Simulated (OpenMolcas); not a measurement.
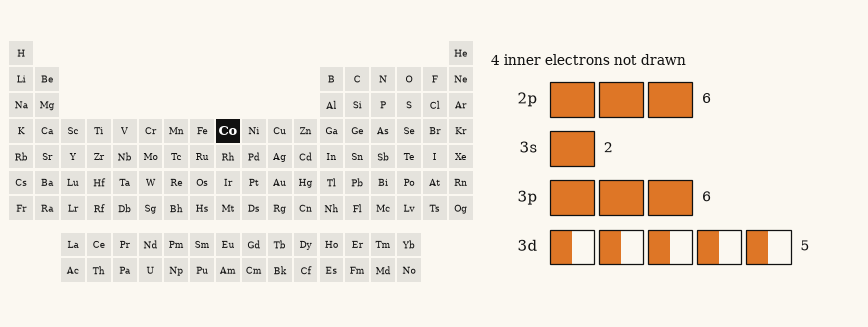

Figure 1. Left, the place of cobalt in the periodic table; right, the outer shells of the leading configuration of the lowest level: a box for each of the 2l + 1 orbitals, shaded by the share of the shell that is filled, with the electron count at the right.

# Run report: Co⁴⁺, multiconfigurational calculation

System: Co⁴⁺, among 6 point charges of −0.75 e at 1.75 Å, octahedron (Oh), whose field is part of the energies.
Method: state-averaged SS-CASPT2, IPEA shift 0.25, imaginary shift 0.1 hartree, closed shells 3s 3p correlated, active space 5 electrons in the shell 3d, basis ANO-RCC-VDZP, DKH2 scalar Hamiltonian, spin-orbit coupling by RASSI with atomic mean-field integrals (OpenMolcas).

### Input file
```
&GATEWAY
Coord
1

Co 0.0 0.0 0.0
Basis=ANO-RCC-VDZP
Group=XYZ
NoMove
AngMom=0.0 0.0 0.0
AMFI
XField
3 Angstrom 0
1.750000 0.000000 0.000000 -0.750000
0.000000 1.750000 0.000000 -0.750000
0.000000 0.000000 1.750000 -0.750000
&SEWARD
&RASSCF
FileOrb=start.orb
Symmetry=1
Spin=6
nActEl=5 0 0
Inactive=3 6
Ras2=5 0
CIRoot=1 1 1
SDav=1
CIMx=300
Iter=120 100
PrWF=0.3
OrbListing=Nothing
MaxOrb=0
>>> COPY $Project.JobIph JOB001
&RASSCF
FileOrb=start.orb
Symmetry=1
Spin=4
nActEl=5 0 0
Inactive=3 6
Ras2=5 0
CIRoot=24 24 1
SDav=24
CIMx=300
Iter=120 100
PrWF=0.3
OrbListing=Nothing
MaxOrb=0
>>> COPY $Project.JobIph JOB002
&RASSCF
FileOrb=start.orb
Symmetry=1
Spin=2
nActEl=5 0 0
Inactive=3 6
Ras2=5 0
CIRoot=75 75 1
SDav=75
CIMx=300
Iter=120 100
PrWF=0.3
OrbListing=Nothing
MaxOrb=0
>>> COPY $Project.JobIph JOB003
&RASSI
NrOfJobIphs=3 1 24 75
1
1 2 3 4 5 6 7 8 9 10 11 12 13 14 15 16 17 18 19 20 21 22 23 24
1 2 3 4 5 6 7 8 9 10 11 12 13 14 15 16 17 18 19 20 21 22 23 24 25 26 27
28 29 30 31 32 33 34 35 36 37 38 39 40 41 42 43 44 45 46 47 48 49 50 51
52 53 54 55 56 57 58 59 60 61 62 63 64 65 66 67 68 69 70 71 72 73 74 75
IphNames
JOB001
JOB002
JOB003
EJob
SpinOrbit
DIPRint=1.0
SOCoupling=1000.0
Subsets=2
Property=9
'ANGMOM' 1 'ANGMOM' 2 'ANGMOM' 3 'MLTPL  1' 1 'MLTPL  1' 2 'MLTPL  1' 3
'AMFI' 1 'AMFI' 2 'AMFI' 3
SOProperty=3
'ANGMOM' 1 'ANGMOM' 2 'ANGMOM' 3
>>> COPY JOB001 $Project.JobIph
&CASPT2
Multistate=1 1
Frozen=2 3
IPEA=0.25
Imaginary=0.1
MaxIter=60
WThr=0.0 0.3 0.05
PrWF=0.5
NoMix
>>> COPY JOB002 $Project.JobIph
&CASPT2
Multistate=24 1 2 3 4 5 6 7 8 9 10 11 12 13 14 15 16 17 18 19 20 21 22
23 24
NoMult
Frozen=2 3
IPEA=0.25
Imaginary=0.1
MaxIter=60
WThr=0.0 0.3 0.05
PrWF=0.5
NoMix
>>> COPY JOB003 $Project.JobIph
&CASPT2
Multistate=75 1 2 3 4 5 6 7 8 9 10 11 12 13 14 15 16 17 18 19 20 21 22
23 24 25 26 27 28 29 30 31 32 33 34 35 36 37 38 39 40 41 42 43 44 45 46
47 48 49 50 51 52 53 54 55 56 57 58 59 60 61 62 63 64 65 66 67 68 69 70
71 72 73 74 75
NoMult
Frozen=2 3
IPEA=0.25
Imaginary=0.1
MaxIter=60
WThr=0.0 0.3 0.05
PrWF=0.5
NoMix
```

The file start.orb holds starting orbitals from an earlier step. A driver script formed the levels outside the program, from RASSI's spin-orbit matrix and the CASPT2 energies (for multi-state variants, the effective Hamiltonian), averaged over the components of each term or state. The log and the time are those of the CASPT2 step.

Hardware: 1 thread of Intel Xeon (Granite Rapids), 12 GiB of memory available, shared host.

Launched with:
```bash
OMP_NUM_THREADS=1 MOLCAS_MEM=1689 MOLCAS_PROJECT=a pymolcas a.inp > a.log  # once for each step of the input, in one work folder
```

### Output (extracts)
```
--- CASPT2 ---
Orbital specifications:
      -----------------------

      Symmetry species                           1   2
                                                ag  au
      Frozen orbitals                            2   3
      Inactive orbitals                          1   3
      Active orbitals                            5   0
      Secondary orbitals                         7  13
      Deleted orbitals                           0   0
      Number of basis functions                 15  19
Type of calculation                        SS-CASPT2
      Fock operator                              state-specific
      IPEA shift                                 0.25
      Real shift                                 0.00
      Imaginary shift                            0.10
      The input orbitals will be transformed to quasi-canonical
Reference energy:       -1393.4778778869
      E2 (Non-variational):      -0.2481495035
      Shift correction:          -0.0000456132
      E2 (Variational):          -0.2481951167
      Total energy:           -1393.7260730036
      Residual norm:              0.0000004602
      Reference weight:           0.96903
      Contributions to the CASPT2 correlation energy
      Active & Virtual Only:         -0.0451400643
      One Inactive Excited:          -0.1310717725
      Two Inactive Excited:          -0.0719376666
::    CASPT2 Root  1     Total energy:  -1393.72607300
--- CASPT2 ---
Orbital specifications:
      -----------------------

      Symmetry species                           1   2
                                                ag  au
      Frozen orbitals                            2   3
      Inactive orbitals                          1   3
      Active orbitals                            5   0
      Secondary orbitals                         7  13
      Deleted orbitals                           0   0
      Number of basis functions                 15  19
Type of calculation                        SS-CASPT2
      Fock operator                              state-specific
      IPEA shift                                 0.25
      Real shift                                 0.00
      Imaginary shift                            0.10
      The input orbitals will be transformed to quasi-canonical
Reference energy:       -1393.2866840598
      E2 (Non-variational):      -0.2584008094
      Shift correction:          -0.0000514308
      E2 (Variational):          -0.2584522402
      Total energy:           -1393.5451363000
      Residual norm:              0.0000002055
      Reference weight:           0.96706
      Contributions to the CASPT2 correlation energy
      Active & Virtual Only:         -0.0478928628
      One Inactive Excited:          -0.1391151200
      Two Inactive Excited:          -0.0713928266
Reference energy:       -1393.2866840598
      E2 (Non-variational):      -0.2582420321
      Shift correction:          -0.0000514505
      E2 (Variational):          -0.2582934826
      Total energy:           -1393.5449775425
      Residual norm:              0.0000002153
      Reference weight:           0.96709
      Contributions to the CASPT2 correlation energy
      Active & Virtual Only:         -0.0478501167
      One Inactive Excited:          -0.1390302246
      Two Inactive Excited:          -0.0713616909
::    CASPT2 Root  1     Total energy:  -1393.54513630
::    CASPT2 Root  2     Total energy:  -1393.54497754
::    CASPT2 Root  3     Total energy:  -1393.54507292
::    CASPT2 Root  4     Total energy:  -1393.54398567
::    CASPT2 Root  5     Total energy:  -1393.54399419
::    CASPT2 Root  6     Total energy:  -1393.54392459
::    CASPT2 Root  7     Total energy:  -1393.54357808
::    CASPT2 Root  8     Total energy:  -1393.54357945
::    CASPT2 Root  9     Total energy:  -1393.54300785
::    CASPT2 Root 10     Total energy:  -1393.52416544
::    CASPT2 Root 11     Total energy:  -1393.52418599
::    CASPT2 Root 12     Total energy:  -1393.52394716
::    CASPT2 Root 13     Total energy:  -1393.50835426
::    CASPT2 Root 14     Total energy:  -1393.50833956
::    CASPT2 Root 15     Total energy:  -1393.50831372
::    CASPT2 Root 16     Total energy:  -1393.50761424
::    CASPT2 Root 17     Total energy:  -1393.50758375
::    CASPT2 Root 18     Total energy:  -1393.42990042
::    CASPT2 Root 19     Total energy:  -1393.42972091
::    CASPT2 Root 20     Total energy:  -1393.42961252
::    CASPT2 Root 21     Total energy:  -1393.42783472
::    CASPT2 Root 22     Total energy:  -1393.42801423
::    CASPT2 Root 23     Total energy:  -1393.42785035
::    CASPT2 Root 24     Total energy:  -1393.42764400
--- CASPT2 ---
Orbital specifications:
      -----------------------

      Symmetry species                           1   2
                                                ag  au
      Frozen orbitals                            2   3
      Inactive orbitals                          1   3
      Active orbitals                            5   0
      Secondary orbitals                         7  13
      Deleted orbitals                           0   0
      Number of basis functions                 15  19
Type of calculation                        SS-CASPT2
      Fock operator                              state-specific
      IPEA shift                                 0.25
      Real shift                                 0.00
      Imaginary shift                            0.10
      The input orbitals will be transformed to quasi-canonical
Reference energy:       -1393.2051160768
      E2 (Non-variational):      -0.2557335113
      Shift correction:          -0.0000497637
      E2 (Variational):          -0.2557832750
      Total energy:           -1393.4608993518
      Residual norm:              0.0000001055
      Reference weight:           0.96772
      Contributions to the CASPT2 correlation energy
      Active & Virtual Only:         -0.0448408245
      One Inactive Excited:          -0.1475009265
      Two Inactive Excited:          -0.0633917603
Reference energy:       -1393.2051160768
      E2 (Non-variational):      -0.2557402869
      Shift correction:          -0.0000497685
      E2 (Variational):          -0.2557900553
      Total energy:           -1393.4609061321
      Residual norm:              0.0000001055
      Reference weight:           0.96772
      Contributions to the CASPT2 correlation energy
      Active & Virtual Only:         -0.0448421586
      One Inactive Excited:          -0.1475054358
      Two Inactive Excited:          -0.0633926924
::    CASPT2 Root  1     Total energy:  -1393.46089935
::    CASPT2 Root  2     Total energy:  -1393.46090613
::    CASPT2 Root  3     Total energy:  -1393.46091920
::    CASPT2 Root  4     Total energy:  -1393.46073763
::    CASPT2 Root  5     Total energy:  -1393.46045022
::    CASPT2 Root  6     Total energy:  -1393.46045817
::    CASPT2 Root  7     Total energy:  -1393.46029337
::    CASPT2 Root  8     Total energy:  -1393.46032198
::    CASPT2 Root  9     Total energy:  -1393.46010900
::    CASPT2 Root 10     Total energy:  -1393.46008296
::    CASPT2 Root 11     Total energy:  -1393.45989590
::    CASPT2 Root 12     Total energy:  -1393.45983870
::    CASPT2 Root 13     Total energy:  -1393.45910611
::    CASPT2 Root 14     Total energy:  -1393.44568720
::    CASPT2 Root 15     Total energy:  -1393.44564508
::    CASPT2 Root 16     Total energy:  -1393.44563508
::    CASPT2 Root 17     Total energy:  -1393.44453801
::    CASPT2 Root 18     Total energy:  -1393.44463337
::    CASPT2 Root 19     Total energy:  -1393.43678224
::    CASPT2 Root 20     Total energy:  -1393.43679508
::    CASPT2 Root 21     Total energy:  -1393.43689406
::    CASPT2 Root 22     Total energy:  -1393.43509053
::    CASPT2 Root 23     Total energy:  -1393.43180628
::    CASPT2 Root 24     Total energy:  -1393.43175588
::    CASPT2 Root 25     Total energy:  -1393.43176664
::    CASPT2 Root 26     Total energy:  -1393.40900555
::    CASPT2 Root 27     Total energy:  -1393.40891333
::    CASPT2 Root 28     Total energy:  -1393.40889548
::    CASPT2 Root 29     Total energy:  -1393.40805970
::    CASPT2 Root 30     Total energy:  -1393.40806265
```

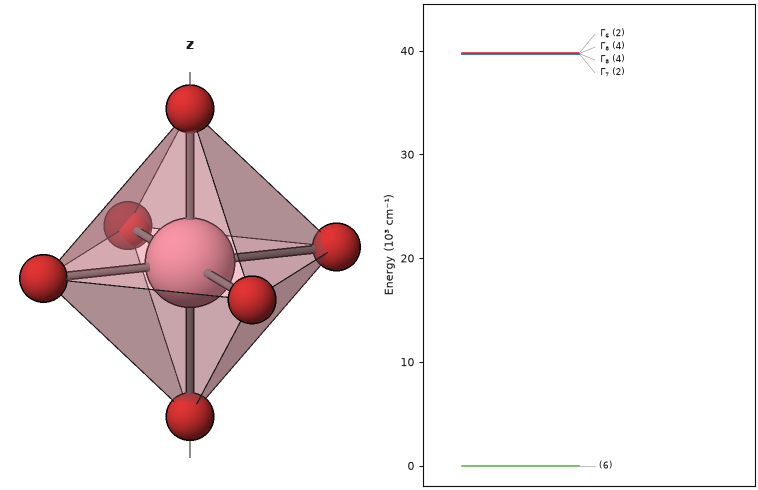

Figure 2. Co⁴⁺ (3d⁵) among 6 point charges of −0.75 e at 1.75 Å, arranged as: octahedron (Oh), with its levels. Labels give the representation in O, Td, D4 or D3 as the site allows (double group for half-integer spin) where it could be assigned and, in brackets, the degeneracy; spin-free states, where drawn, share the zero of the spin-orbit levels. The ground level is 6-fold degenerate, 100 % from states of spin multiplicity 6. The next level lies at 39,700 cm⁻¹ (Γ₇).

### Summary

- outcome: converged
- energy of the lowest spin-free term: −1393.72607 hartree
- energy of the lowest spin-orbit level: −1393.72633 hartree
- CASPT2 correlation energy: −0.2482 hartree
- largest spread among components of a term: 114.3 cm⁻¹
- lowest reference weight: 0.960
- wall time: 3.8 s

### Notes

The components of ²E, which symmetry makes degenerate, are split by 114 cm⁻¹ in CASPT2, and those of 5 more by over 50 cm⁻¹. This is an artefact; the levels of such states rest on averages and are uncertain by about as much. Limits: point charges lack covalency, field too small at true ligand charges; small active space favours high spin, ground spin may be wrong.
